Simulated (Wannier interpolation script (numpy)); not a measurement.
# CaHg: spin Hall effect against filling

CaHg in the cubic space group Pm3̄m, with a = 3.755 Å. The run is a PBE calculation with spin–orbit coupling in the unnamed code; Wannier functions (4 × 4 × 4 k-points) carry it to the 68 × 68 × 68 points of the sum, with Fermi occupations at 300 K. Here σ^z_xy means spin along z carried along x by a field along y, in units of (ħ/e) S/cm; papers that use ħ/2e print twice the number. In this cubic crystal one number holds for every such set of perpendicular axes, up to the sign.

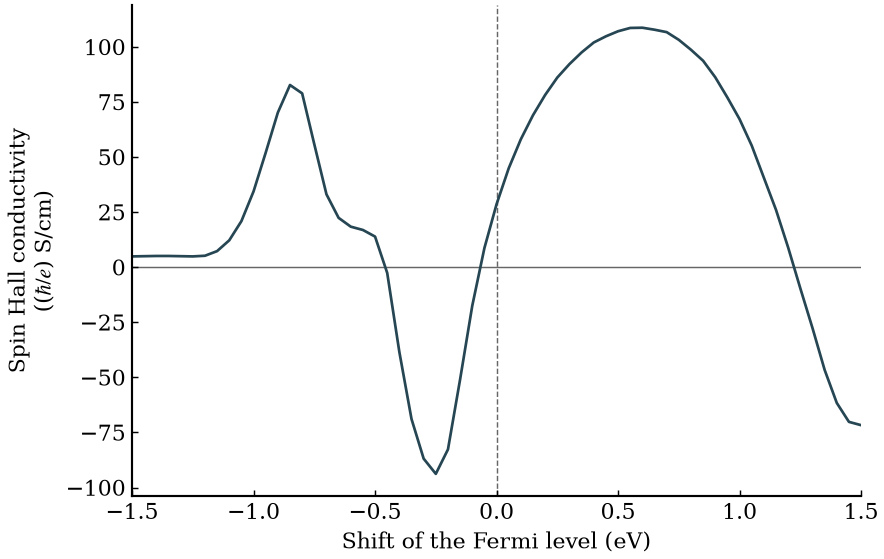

The spin Hall conductivity of the neutral crystal, at zero shift, is 29 (ħ/e) S/cm. A shift by up to 0.1 eV either way takes it anywhere between −18 and 58 (ħ/e) S/cm. The sign changes at about −0.45, −0.05 and +1.20 eV. The curve lies farthest from zero at +0.60 eV, with 109 (ħ/e) S/cm. Quantum ESPRESSO, with its own potentials, gives 26 (ħ/e) S/cm for the same cell, so the digits say more than the method can. Small kinks in the curve can come from the finite mesh. The shift moves the filling alone; the bands stay those of the pure crystal. Impurity scattering (skew scattering, side jump) isn't included. Whether CaHg takes this structure at room conditions isn't tested here.

Run time: 35 s on 2 threads of Arm Neoverse V2, shared host (Wannier interpolation script, sums over meshes up to 68×68×68, PBE, spin-orbit, CaHg, 2 atoms, k-mesh 4×4×4, cutoff 740 eV). The earlier runs whose files it reads are not counted.
